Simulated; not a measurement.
# Si$_{2}$H$_{6}$O$_{2}$: nudged elastic band

System: Si$_{2}$H$_{6}$O$_{2}$.
Method: RKS PBE0-D4/def2-SVP.

Figures and captions count atoms from 1; the log counts them from 0 in places.

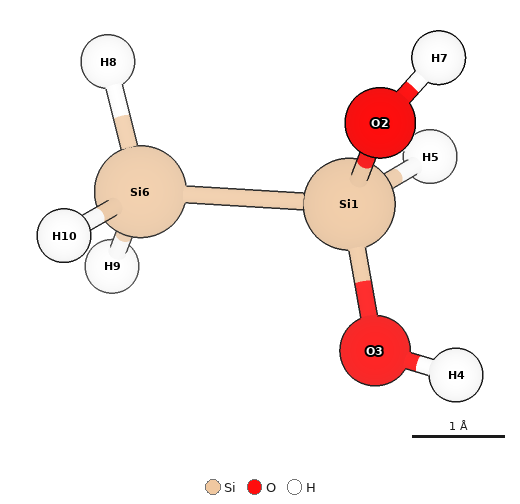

Fig. 1: The structure as given in the input (ball-and-stick view, seen at an oblique angle; atoms are numbered from 1 in the order of the input). Bond lengths as drawn: H–O 0.96 Å, H–Si 1.49 to 1.50 Å, O–Si 1.64 to 1.65 Å and Si–Si 2.34 Å.

Results in brief:

- outcome: converged
- highest image above the start: 2.074 eV
- highest image above the end: 0.022 eV
- dipole moment (one image of the band): 3.72 D
- hardware: 4 threads of Intel Xeon, 15 GiB of memory available, shared host
- wall time: 70 s (CPU time 3.9 min)
- peak memory: 0.47 GiB

Input file:
```yaml
crystal:
  periodic: [false, false, false]
  atoms:
    - {symbol: Si, position_ang: [-0.293862, 0.285677, -0.562262]}
    - {symbol: O, position_ang: [0.844938, 1.390165, -1.016961]}
    - {symbol: O, position_ang: [-0.325972, -0.980221, -1.607250]}
    - {symbol: H, position_ang: [-0.495393, -0.799329, -2.533681]}
    - {symbol: H, position_ang: [-1.608903, 0.998815, -0.553709]}
    - {symbol: Si, position_ang: [0.245590, -0.649366, 1.512170]}
    - {symbol: H, position_ang: [0.548846, 2.289184, -1.162020]}
    - {symbol: H, position_ang: [0.273484, 0.423515, 2.544539]}
    - {symbol: H, position_ang: [-0.770917, -1.658619, 1.914593]}
    - {symbol: H, position_ang: [1.582088, -1.299621, 1.464679]}
basis:
  gaussian: {orbitals: def2-SVP}
hamiltonian: {xc: pbe0, dispersion: d4}
neb:
  images: 5
  climbing: true
  max_iterations: 40
  initial_path: idpp
  final_atoms:
    - {symbol: Si, position_ang: [-0.732727, -0.105292, -0.528275]}
    - {symbol: O, position_ang: [0.710867, 1.040747, -1.276106]}
    - {symbol: O, position_ang: [-0.752494, -1.056024, -1.737764]}
    - {symbol: H, position_ang: [0.720195, 0.474663, -2.077707]}
    - {symbol: H, position_ang: [-1.724728, 1.009967, -0.366850]}
    - {symbol: Si, position_ang: [0.190544, -0.723986, 1.540825]}
    - {symbol: H, position_ang: [0.441679, 1.930319, -1.539216]}
    - {symbol: H, position_ang: [0.489380, 0.485748, 2.359063]}
    - {symbol: H, position_ang: [-0.787694, -1.560782, 2.286902]}
    - {symbol: H, position_ang: [1.444878, -1.495159, 1.339229]}
```

Command:
```bash
dft run in.yaml --threads 4 --pin off --events-out ev --progress --plain --max-ram 9574MiB
```

Output:
```
Functional definition: PBE0
  name "PBE0"
  cite "Adamo & Barone, J. Chem. Phys. 110, 6158 (1999) doi:10.1063/1.478522"
  cite "Perdew, Burke & Ernzerhof, Phys. Rev. Lett. 77, 3865 (1996) doi:10.1103/PhysRevLett.77.3865"
  parent pbe
  parameter a = 0.25
  parameter kappa = 0.804
  parameter beta = 0.06672455060314922
  exchange = (1 - a)*pbe_x(kappa = kappa, mu = beta*pi^2/3) + a*exact_x
  correlation = pbe_c(beta = beta)
952 factors; integrals over basis functions are off by at most 3.1e-4 eV
mean field evaluation 1: about -19923.2042 eV, gradient 6.2e1 eV
mean field evaluation 2: about -19914.0150 eV, gradient 9.3e1 eV
mean field evaluation 4: about -19929.6777 eV, gradient 1.1e0 eV
mean field evaluation 8: about -19929.6786 eV, gradient 1.7e-2 eV
mean field -19929.67858909 eV, -732.4021793279 hartree, gradient 3.2e-5 eV, S^2 0.000000; 0 other end points of the search recorded, 0 dependent functions left out
the calculation of the forces begins
reference -19929.67861651 eV, -732.4021803353 hartree; 25, 25 occupied and 69, 69 virtual orbitals, 952 factors
954 factors; integrals over basis functions are off by at most 1.1e-3 eV
mean field evaluation 16: about -19860.2669 eV, gradient 1.6e2 eV
mean field -19927.62560253 eV, -732.3267334632 hartree, gradient 3.2e-5 eV, S^2 0.000000; 0 other end points of the search recorded, 0 dependent functions left out
[... from here on the field's lines of each further geometry are left out, up to the last ...]
WARN: NEB end point (image 0): max|allowed force component| = 5.315e-1 eV/Å (the criterion of neb.relax_end_points is 1.000e-2). That is over neb.f_tol: it is no minimum, so the barrier can be far off. Relax it first
WARN: NEB end point (image 6): max|allowed force component| = 6.411e-1 eV/Å (the criterion of neb.relax_end_points is 1.000e-2). That is over neb.f_tol: it is no minimum, so the barrier can be far off. Relax it first
NEB iter   1: max|band force component| = 5.894e0 eV/Å  barrier→ = 3.7317 eV  barrier← = 1.6803 eV  Δτ_max = 0.2000 Å  (170 SCF iters)
NEB iter   2: max|band force component| = 4.375e0 eV/Å  barrier→ = 2.4708 eV  barrier← = 0.4195 eV  Δτ_max = 0.2000 Å  (138 SCF iters)
NEB iter   3: max|band force component| = 1.450e1 eV/Å  barrier→ = 2.1249 eV  barrier← = 0.0736 eV  Δτ_max = 0.1010 Å  (138 SCF iters)
NEB iter   4: max|band force component| = 3.173e0 eV/Å  barrier→ = 2.0829 eV  barrier← = 0.0315 eV  Δτ_max = 0.1144 Å  (129 SCF iters)
NEB iter   5: max|band force component| = 1.335e0 eV/Å  barrier→ = 2.0764 eV  barrier← = 0.0250 eV  Δτ_max = 0.0926 Å  (121 SCF iters)
NEB iter   6: max|band force component| = 6.823e-1 eV/Å  barrier→ = 2.0739 eV  barrier← = 0.0225 eV  Δτ_max = 0.1005 Å  (120 SCF iters)
NEB iter   7: max|band force component| = 3.638e-1 eV/Å  barrier→ = 2.0739 eV  barrier← = 0.0225 eV  CI = image 5  Δτ_max = 0.1938 Å  (125 SCF iters)
NEB iter   8: max|band force component| = 8.099e-1 eV/Å  barrier→ = 2.0738 eV  barrier← = 0.0224 eV  CI = image 5  Δτ_max = 0.1007 Å  (124 SCF iters)
NEB iter   9: max|band force component| = 5.903e-1 eV/Å  barrier→ = 2.0738 eV  barrier← = 0.0224 eV  CI = image 5  Δτ_max = 0.1001 Å  (116 SCF iters)
NEB iter  10: max|band force component| = 3.057e-1 eV/Å  barrier→ = 2.0737 eV  barrier← = 0.0224 eV  CI = image 5  Δτ_max = 0.1996 Å  (116 SCF iters)
NEB iter  11: max|band force component| = 4.201e-1 eV/Å  barrier→ = 2.0737 eV  barrier← = 0.0224 eV  CI = image 5  Δτ_max = 0.1013 Å  (127 SCF iters)
NEB iter  12: max|band force component| = 1.649e-1 eV/Å  barrier→ = 2.0737 eV  barrier← = 0.0224 eV  CI = image 5  Δτ_max = 0.0962 Å  (119 SCF iters)
NEB iter  13: max|band force component| = 3.855e-1 eV/Å  barrier→ = 2.0737 eV  barrier← = 0.0223 eV  CI = image 5  Δτ_max = 0.0394 Å  (118 SCF iters)
NEB iter  14: max|band force component| = 6.123e-2 eV/Å  barrier→ = 2.0737 eV  barrier← = 0.0223 eV  CI = image 5  Δτ_max = 0.0473 Å  (113 SCF iters)
NEB iter  15: max|band force component| = 1.047e-1 eV/Å  barrier→ = 2.0737 eV  barrier← = 0.0223 eV  CI = image 5  Δτ_max = 0.0237 Å  (111 SCF iters)
NEB iter  16: max|band force component| = 9.142e-2 eV/Å  barrier→ = 2.0737 eV  barrier← = 0.0223 eV  CI = image 5  Δτ_max = 0.0179 Å  (107 SCF iters)
the calculation of the forces begins
reference -19928.75703798 eV, -732.3683129491 hartree; 25, 25 occupied and 69, 69 virtual orbitals, 952 factors
these checks for a lower state are left out or cut short: stability, starts, cluster_reference, orbital_swaps, neighbouring_geometries, increment
954 factors; integrals over basis functions are off by at most 9.8e-4 eV
mean field -19927.61435777 eV, -732.3263202259 hartree, gradient 1.3e-6 eV, S^2 0.000000; 0 other end points of the search recorded, 0 dependent functions left out
the calculation of the forces begins
reference -19927.61438480 eV, -732.3263212191 hartree; 25, 25 occupied and 69, 69 virtual orbitals, 954 factors
NEB iter  17: max|band force component| = 4.490e-2 eV/Å  barrier→ = 2.0737 eV  barrier← = 0.0223 eV  CI = image 5  CI's point: of a kind that is not told: the force calls were inconclusive, a negative curvature could not be distinguished from the path's own, the only one lies far off the path, or fixed occupations may fill a level only in part  Δτ_max = 0.0000 Å  (1123 SCF iters)
```

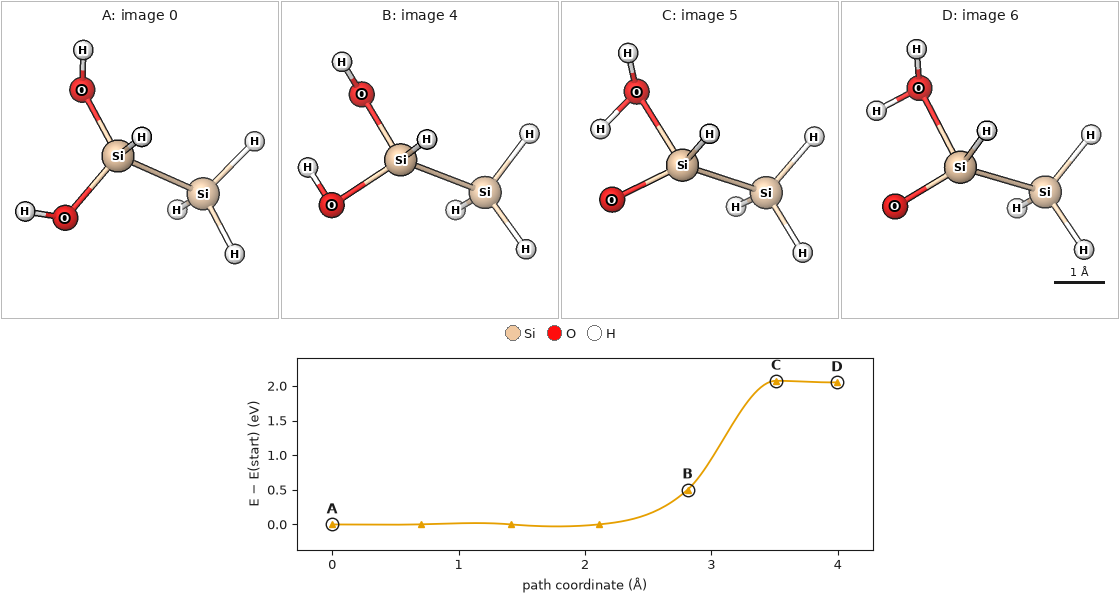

Fig. 2: Images of the last band (counted from 0; ball-and-stick, seen at a tilt) above the energy along the path; the line is a cubic interpolation that uses the forces. The highest image is number 5, 2.074 eV above the start and 0.022 eV above the end (the climbing image); the end lies 2.051 eV above the start. The path is 4.00 Å long. The band converged in 17 iterations. The end points carry forces over 0.1 eV/Å, so they aren't fully relaxed minima and the barriers are approximate.

```
Total energy: -19927.77289697 eV, -732.3321464341 hartree
Atom 0 at    -0.701422    -0.123250    -0.454187 Å, force    -0.001420    -0.001619     0.001550 eV/Å
Atom 1 at     0.546656     0.991222    -1.412913 Å, force     0.001824    -0.001090    -0.000231 eV/Å
Atom 2 at    -0.559249    -1.087303    -1.697762 Å, force    -0.000396     0.001061    -0.000411 eV/Å
Atom 3 at     0.340795     0.143641    -2.032261 Å, force     0.000483     0.000848     0.000903 eV/Å
Atom 4 at    -1.875928     0.801790    -0.306832 Å, force     0.000336     0.000567    -0.000685 eV/Å
Atom 5 at     0.345091    -0.560692     1.600409 Å, force    -0.000310     0.000334    -0.001542 eV/Å
Atom 6 at     0.205495     1.797626    -1.826870 Å, force    -0.001267     0.000072    -0.000915 eV/Å
Atom 7 at     0.508325     0.711066     2.373075 Å, force     0.000049    -0.000385     0.000552 eV/Å
Atom 8 at    -0.494433    -1.501740     2.403840 Å, force     0.000569    -0.000099     0.000157 eV/Å
Atom 9 at     1.684570    -1.172161     1.353600 Å, force     0.000131     0.000310     0.000622 eV/Å
Dipole moment:     0.057493     0.763778     0.109196 e Å
```

The last band as extended XYZ (Å, eV, eV/Å):
```
10
Properties=species:S:1:pos:R:3:forces:R:3 image=0 energy=-19929.84656
Si   -0.2939    0.2857   -0.5623   -0.2817   0.0372   0.4757
O     0.8449    1.3902   -1.0170    0.4464   0.2457  -0.1027
O    -0.3260   -0.9802   -1.6073    0.0330  -0.5315  -0.2190
H    -0.4954   -0.7993   -2.5337   -0.0251   0.0308  -0.1539
H    -1.6089    0.9988   -0.5537   -0.1382   0.0666   0.0457
Si    0.2456   -0.6494    1.5122   -0.0478   0.0606  -0.1483
H     0.5488    2.2892   -1.1620   -0.0259   0.1501  -0.0406
H     0.2735    0.4235    2.5445    0.0057   0.1025   0.1081
H    -0.7709   -1.6586    1.9146   -0.0974  -0.1013   0.0444
H     1.5821   -1.2996    1.4647    0.1311  -0.0605  -0.0093
10
Properties=species:S:1:pos:R:3:forces:R:3 image=1 energy=-19929.84486
Si   -0.3462    0.2730   -0.5446    0.0113  -0.0109   0.0153
O     0.7092    1.4900   -0.9796    0.0132  -0.0156   0.0016
O    -0.2275   -0.9972   -1.6121    0.0179   0.0320   0.0101
H    -0.1438   -0.7667   -2.5428   -0.0447  -0.0138  -0.0238
H    -1.7292    0.8604   -0.5371    0.0092   0.0058  -0.0180
Si    0.2547   -0.6456    1.5214    0.0023  -0.0029   0.0033
H     0.3223    2.3289   -1.2434   -0.0063   0.0008   0.0033
H     0.5779    0.4404    2.4987   -0.0154   0.0039   0.0033
H    -0.8703   -1.4584    2.0808    0.0039  -0.0109  -0.0063
H     1.4527   -1.5246    1.3588    0.0085   0.0116   0.0110
10
Properties=species:S:1:pos:R:3:forces:R:3 image=2 energy=-19929.84557
Si   -0.4189    0.2914   -0.5690   -0.0167   0.0081   0.0222
O     0.6047    1.5481   -0.9668   -0.0407  -0.0110   0.0394
O    -0.4945   -0.8691   -1.7567   -0.1232   0.0724  -0.0549
H     0.2877   -1.0744   -2.2733    0.1339  -0.0199   0.0755
H    -1.8182    0.8000   -0.4543   -0.0277   0.0147   0.0426
Si    0.3081   -0.6117    1.4738    0.0046  -0.0046  -0.0244
H     0.1776    2.3558   -1.2685    0.0505  -0.0444  -0.0762
H     0.6642    0.4809    2.4334   -0.0078  -0.0057  -0.0082
H    -0.8056   -1.4123    2.0746    0.0188  -0.0227  -0.0050
H     1.4948   -1.5084    1.3069    0.0082   0.0131  -0.0110
10
Properties=species:S:1:pos:R:3:forces:R:3 image=3 energy=-19929.84535
Si   -0.5066    0.2563   -0.5047    0.0203   0.0533  -0.0029
O     0.5768    1.4545   -0.9246   -0.0086   0.0955   0.0727
O    -0.5705   -0.8361   -1.7640   -0.0406   0.0102   0.0148
H     0.2433   -0.8126   -2.2788    0.0110  -0.1941  -0.0314
H    -1.8962    0.7822   -0.3430   -0.0107  -0.0175  -0.0052
Si    0.3243   -0.5942    1.5194    0.0101   0.0125  -0.0157
H     0.3017    2.0413   -1.6362    0.0091   0.0449   0.0118
H     0.5054    0.5499    2.4668    0.0073  -0.0101   0.0142
H    -0.6221   -1.5706    2.1451   -0.0045   0.0022  -0.0521
H     1.6436   -1.2705    1.3201    0.0066   0.0031  -0.0061
10
Properties=species:S:1:pos:R:3:forces:R:3 image=4 energy=-19929.34214
Si   -0.5671    0.1019   -0.4820    0.3382   0.5338  -0.0490
O     0.5629    1.1879   -1.1570   -0.0153   0.4520   0.5934
O    -0.4688   -0.9456   -1.7743    0.2244   0.2671  -0.1343
H     0.1887   -0.3242   -2.1885   -0.4360  -1.2816  -0.4140
H    -1.8900    0.7828   -0.3245   -0.0654  -0.1150  -0.0442
Si    0.3302   -0.5861    1.5764    0.0103   0.0198  -0.0430
H     0.2204    1.8796   -1.7312   -0.0518   0.1313   0.1553
H     0.4993    0.6553    2.3953    0.0082  -0.0168   0.0145
H    -0.5407   -1.5355    2.3375   -0.0241   0.0118  -0.0863
H     1.6649   -1.2161    1.3483    0.0115  -0.0022   0.0076
10
Properties=species:S:1:pos:R:3:forces:R:3 image=5 energy=-19927.77287
Si   -0.7014   -0.1232   -0.4542   -0.0014  -0.0016   0.0015
O     0.5467    0.9912   -1.4129    0.0018  -0.0011  -0.0002
O    -0.5592   -1.0873   -1.6978   -0.0004   0.0011  -0.0004
H     0.3408    0.1436   -2.0323    0.0005   0.0008   0.0009
H    -1.8759    0.8018   -0.3068    0.0003   0.0006  -0.0007
Si    0.3451   -0.5607    1.6004   -0.0003   0.0003  -0.0015
H     0.2055    1.7976   -1.8269   -0.0013   0.0001  -0.0009
H     0.5083    0.7111    2.3731    0.0000  -0.0004   0.0006
H    -0.4944   -1.5017    2.4038    0.0006  -0.0001   0.0002
H     1.6846   -1.1722    1.3536    0.0001   0.0003   0.0006
10
Properties=species:S:1:pos:R:3:forces:R:3 image=6 energy=-19927.79520
Si   -0.7177   -0.2139   -0.5160   -0.1520   0.2449   0.6411
O     0.5888    1.0423   -1.3356    0.1903   0.0579   0.1527
O    -0.6347   -1.2250   -1.6727    0.0663  -0.5092  -0.6270
H     0.6590    0.4382   -2.1058   -0.0032  -0.0434  -0.1293
H    -1.8266    0.7922   -0.4065   -0.0770   0.1003   0.0308
Si    0.2726   -0.6142    1.5758   -0.0621   0.0666  -0.1020
H     0.2223    1.8812   -1.6438   -0.0412   0.1209  -0.1105
H     0.4375    0.6636    2.3257    0.0254   0.1206   0.0847
H    -0.6056   -1.5122    2.3734   -0.0764  -0.0926   0.0838
H     1.6041   -1.2520    1.4057    0.1298  -0.0660  -0.0243
```

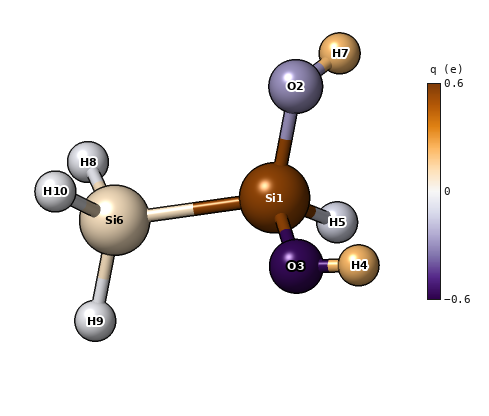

Fig. 3: Mulliken charges, as the colour of each atom (ball-and-stick view, seen at a tilt; atoms are numbered from 1 in the order of the input). By element: Si +0.09 to +0.56, O −0.57 to −0.29 and H −0.11 to +0.23 e.
